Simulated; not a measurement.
Single-point calculation of LaMg

- system: LaMg (6 atoms in the cell)
- method: DFT PBEsol, scalar-relativistic, plane waves, PAW, no spin polarisation

The structure derives from a Materials Project entry. Figures and captions count atoms from 1; the log counts them from 0 in places.

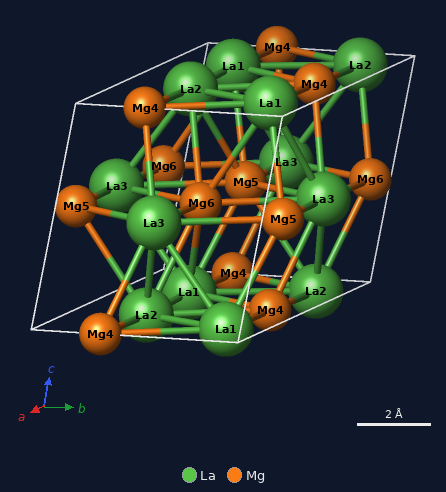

Figure 1. The input geometry (ball-and-stick view of the cell 2 times as large as that of the calculation, set on its symmetry axes, seen slightly off an axis; atoms are numbered from 1 in the order of the input).

Input file:
```yaml
crystal:
  lattice:
    - [5.262531, -3.034822, 0.0]
    - [5.262531, 3.034822, 0.0]
    - [-3.530267, 0.0, 5.752033]
  atoms:
    - { symbol: La, position: [0.002622, 0.680931, 0.00756] }
    - { symbol: La, position: [0.319069, 0.997378, 0.99244] }
    - { symbol: La, position: [0.514501, 0.485499, 0.5] }
    - { symbol: Mg, position: [0.665279, 0.334721, 0.0] }
    - { symbol: Mg, position: [0.830508, 0.831978, 0.501143] }
    - { symbol: Mg, position: [0.168022, 0.169492, 0.498857] }
basis:
  ecutwfc: 420
  fft_grid_basis: typed
kpoints:
  mp_grid: { grid: [8, 8, 6] }
hamiltonian:
  xc: pbesol
  pseudopotentials: { kind: paw }
scf:
  occupations: { method: gaussian, width: 0.05 }
output:
  forces: true
  stress: true
  eigenvalues: true
  bader: true
  write_density: true
  volumetric_format: npy
```

Run on 2 threads of Arm Neoverse N1, 98 GiB of memory available, shared host.

Launch command:
```bash
dft run input.yaml --threads 2 --pin off --max-ram 4096MiB --backend cpu --events-out ev --progress --plain --runs-dir out
```

What the program printed:
```
Engine: dft, aarch64-unknown-linux-gnu
Pseudopotentials: kind: paw
Pseudopotential: La, paw, valence charge 11, recommended cutoff 420 eV (normal), La.paw
Pseudopotential: Mg, paw, valence charge 10, recommended cutoff 420 eV (normal), Mg.paw
Functional definition: PBEsol
  exchange = pbesol_x
  correlation = pbesol_c
Crystal: 6 atoms, lattice volume = 183.730 Å³
Basis set: ecut = 420 eV, 3599 PW (Γ), exchange–correlation on 90×90×96 points (8 copies of the dense FFT grid, shifted against one another)
Bands: 38, of which v1, the nominal top of the filled ones, is band 32 counted from 1 (31 counted from 0)
Symmetry: 2 space group operations
Space group: C2 (ITA 5), of the structure as read, at distance tolerance 5.7e-5 Å
k-points: 114 of 384 (time reversal used)
Non-local potential: La, projectors of the file, l = 0: 3, l = 1: 2, l = 2: 2, l = 3: 3
Non-local potential: Mg, projectors of the file, l = 0: 3, l = 1: 2, l = 2: 1
PAW form: soft (Blöchl's): semilocal exchange-correlation on the pseudo side does not see the compensation charge
PAW frozen core: La, regenerated for the run's functional, and the local potential with it (the file was generated under x = pbe(κ = 0.804, μ = 0.2195149727645171), c = pbe(β = 0.06672455060314922))
PAW frozen core: Mg, regenerated for the run's functional, and the local potential with it (the file was generated under x = pbe(κ = 0.804, μ = 0.2195149727645171), c = pbe(β = 0.06672455060314922))
PAW one-centre angular grid: La, 590 points (default); XC on 64 Gauss nodes
PAW one-centre angular grid: Mg, 110 points (default); XC on 64 Gauss nodes
Initial density: superposition of atomic densities (neutral atoms: chi_scale 0, normalization atom), corrected by the library's trained network
Initial wavefunctions: pseudopotential atomic-orbital guess
Functional: x = pbesol(κ = 0.804, μ = 0.12345679012345678), c = pbesol(β = 0.046)
SCF iter   1: F=—  HF=-24220.055521 eV  |F-HF|=—  |Δ(HF+E_count)|=         —  Δρ=4.85e-3  dr2=1.65e-1  ethr=1.77e-3  ⟨swp⟩=10.7  Hψ=23324  notcnv=0
preconditioner: auto → Kerker (q_TF=auto, 2.283 Å⁻¹)  [metal: Δε(μ)=0.002 eV  Ē_g=2.355 eV  σ=0.050 eV  W_gap=0.02  n_scr=34 (ndim 8)  ℏωp=10.6 eV  f_vac=0.000  D(μ)=7.40/eV (n_scr^D=58)]
SCF iter   2: F=—  HF=-24220.038796 eV  |F-HF|=—  |Δ(HF+E_count)|=   1.67e-2  Δρ=2.49e-3  dr2=3.64e-2  ethr=2.62e-4  ⟨swp⟩=3.4  Hψ=8632  notcnv=0  defer=163
SCF iter   3: F=—  HF=-24220.032893 eV  |F-HF|=—  |Δ(HF+E_count)|=   5.90e-3  Δρ=7.54e-4  dr2=3.76e-3  ethr=5.78e-5  ⟨swp⟩=2.7  Hψ=5534  notcnv=0  defer=163
SCF iter   4: F=—  HF=-24220.032280 eV  |F-HF|=—  |Δ(HF+E_count)|=   6.12e-4  Δρ=1.70e-4  dr2=1.14e-4  ethr=5.97e-6  ⟨swp⟩=2.0  Hψ=5038  notcnv=0  defer=163
SCF iter   5: F=—  HF=-24220.032268 eV  |F-HF|=—  |Δ(HF+E_count)|=   1.25e-5  Δρ=4.79e-5  dr2=5.69e-6  ethr=1.81e-7  ⟨swp⟩=2.4  Hψ=5987  notcnv=0  defer=163
SCF iter   6: F=—  HF=-24220.032297 eV  |F-HF|=—  |Δ(HF+E_count)|=   2.90e-5  Δρ=1.55e-5  dr2=6.22e-7  ethr=9.03e-9  ⟨swp⟩=2.1  Hψ=7953  notcnv=0  defer=162
SCF iter   7: F=-24220.032297 eV  HF=-24220.032297 eV  |F-HF|=2.37e-8  |Δ(HF+E_count)|=   1.19e-7  Δρ=3.70e-6  dr2=3.83e-8  ethr=1.59e-10  ⟨swp⟩=18.4  Hψ=26109  notcnv=0
SCF 1 converged in 7 iterations: F = -24220.032297 eV  dr2 = 3.83e-8
  greatest PAW one-centre occupation: 1.000 electrons in one spin orbital (limit 2), on the Mg atom at site 3 (counted from 0), in its partial waves of l = 0
SCF converged after 7 iterations
Free energy (F): -24220.032297 eV
Harris-Foulkes:  -24220.032297 eV  (|F-HF|=2.37e-8)
Internal energy: -24220.023577 eV  (E = F + TS)
E sigma→0 (E₀):  -24220.027937 eV
Entropy (-TS):   -0.008720 eV (-1.453 meV/atom)
Fermi energy:    8.526924 eV
--- Per-component energies (eV) ---
  E_band       = -1190.252647
  E_kinetic    = 802.645020
  E_local      = -6001.012239  (includes V_loc(G=0)·N_el)
  E_nonlocal   = 578.092153
  E_hartree    = 2126.989502
  E_xc         = -498.423397
  E_vxc        = -549.841055  (∫ρ·V_xc dr)
  E_paw        = -16828.603131  (= ΣΔE_a)
  E_vpaw       = -274.117553  (= ΣTr[D̂ρ^β])
  E_aug_tail   = -0.000006  (compensation charges beyond the density's cutoff)
  E_ewald      = -4400.396593
  E_core_change = 0.685115  (= ΣΔE_core)
  E_smearing   = -0.008720  (= −TS)
  E_closure    = -0.000000  (closes the sum)
  Σ components = -24220.032297   (vs F -24220.032297, Δ=0.00e0)
--- Forces (eV/Å), atoms counted from 1 ---
  atom   1  La     0.07449253    -0.01577684     0.01744561
  atom   2  La    -0.07449253    -0.01577684    -0.01744561
  atom   3  La    -0.00000000     0.04931424    -0.00000000
  atom   4  Mg     0.00000000    -0.00295634     0.00000000
  atom   5  Mg    -0.06572243    -0.00738902    -0.02667725
  atom   6  Mg     0.06572243    -0.00738902     0.02667725
  max |Σ_I F_I| component: 2.62e-5 eV/Å
--- Stress (GPa, compression-positive) ---
       -1.635347      -0.000000       0.017893
       -0.000000      -1.654168       0.000000
        0.017893       0.000000      -1.756627
  P = ⅓ Tr σ = -1.6820 GPa (-16.820 kbar)
--- Band table (eV; the first three rows and the last of 114) ---
  k-point 0: bands = ["-66.8836", "-66.8832", "-66.5934", "-33.8362", "-33.8357", "-33.8283", "-33.8279", "-33.8154", "-33.8136", "-33.5536", "-33.5306", "-33.5231", "-24.3452", "-24.1517", "-23.9925", "-8.6347", "-8.3839", "-8.2001", "-8.1039", "-8.0205", "-7.5522", "-7.4992", "-7.4737", "-7.2315", "3.6460", "6.1577", "7.2767", "7.6679", "7.6984", "8.0357", "8.0554", "8.3834", "8.5249", "9.1347", "9.5423", "9.8477", "9.8512", "9.9826"]
  k-point 1: bands = ["-66.8836", "-66.8832", "-66.5934", "-33.8362", "-33.8357", "-33.8283", "-33.8279", "-33.8154", "-33.8136", "-33.5536", "-33.5306", "-33.5231", "-24.3357", "-24.1616", "-23.9925", "-8.5962", "-8.3594", "-8.1867", "-8.1047", "-8.0122", "-7.6126", "-7.4930", "-7.4763", "-7.2765", "3.8158", "6.0260", "7.2971", "7.4685", "7.5714", "7.9037", "8.3888", "8.5129", "8.8400", "8.9303", "9.4998", "9.7248", "9.7368", "9.9361"]
  k-point 2: bands = ["-66.8836", "-66.8832", "-66.5934", "-33.8362", "-33.8357", "-33.8283", "-33.8279", "-33.8154", "-33.8136", "-33.5536", "-33.5306", "-33.5231", "-24.3124", "-24.1859", "-23.9926", "-8.5208", "-8.3020", "-8.1392", "-8.0923", "-7.9907", "-7.7361", "-7.5536", "-7.4828", "-7.3351", "4.2743", "5.6255", "7.1513", "7.4445", "7.6383", "7.8155", "8.4321", "8.4670", "8.7956", "8.9990", "9.5292", "9.6733", "9.7034", "9.9290"]
  k-point 113: bands = ["-66.8835", "-66.8833", "-66.5934", "-33.8367", "-33.8346", "-33.8297", "-33.8271", "-33.8153", "-33.8136", "-33.5536", "-33.5306", "-33.5231", "-24.3270", "-24.0916", "-24.0731", "-8.6476", "-8.2527", "-8.2133", "-8.1567", "-7.9873", "-7.6141", "-7.5606", "-7.3677", "-7.3186", "5.1010", "5.4782", "7.0806", "7.1142", "7.2544", "8.0049", "8.0148", "8.5979", "8.8400", "9.0758", "9.4257", "9.4548", "9.5594", "9.7795"]
--- Bader charges: 6 sites ---
  site symbol  charge [e]  shift [e]
     0     La      0.0250     0.0000
     1     La      0.0250     0.0000
     2     La      0.1593     0.0000
     3     Mg     -0.0576     0.0000
     4     Mg     -0.0758     0.0000
     5     Mg     -0.0759     0.0000
  estimated error of the sums over rays = 8.3e-4 e
```

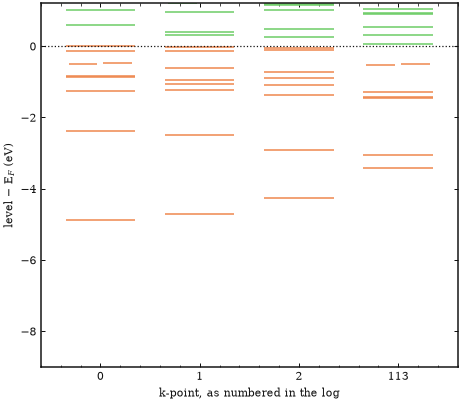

Figure 2. Kohn–Sham levels near the Fermi level (dotted) at the few k-points that the log prints; levels within 0.02 eV of each other stand side by side. The system is metallic on the full mesh.

Key numbers:

| quantity | value |
| --- | --- |
| outcome | converged |
| space group (tolerance 0.01 Å) | C2 (5) |
| electrons treated | 63 |
| free energy | −24220.0323 eV |
| Fermi energy | 8.527 eV |
| gap on the k-point mesh | none (metallic) |
| pressure | −1.68 GPa |
| largest force (length of the vector) | 0.078 eV/Å |
| wall time | 1.7 min (CPU time 3.4 min) |
| peak memory | 0.8 GiB |
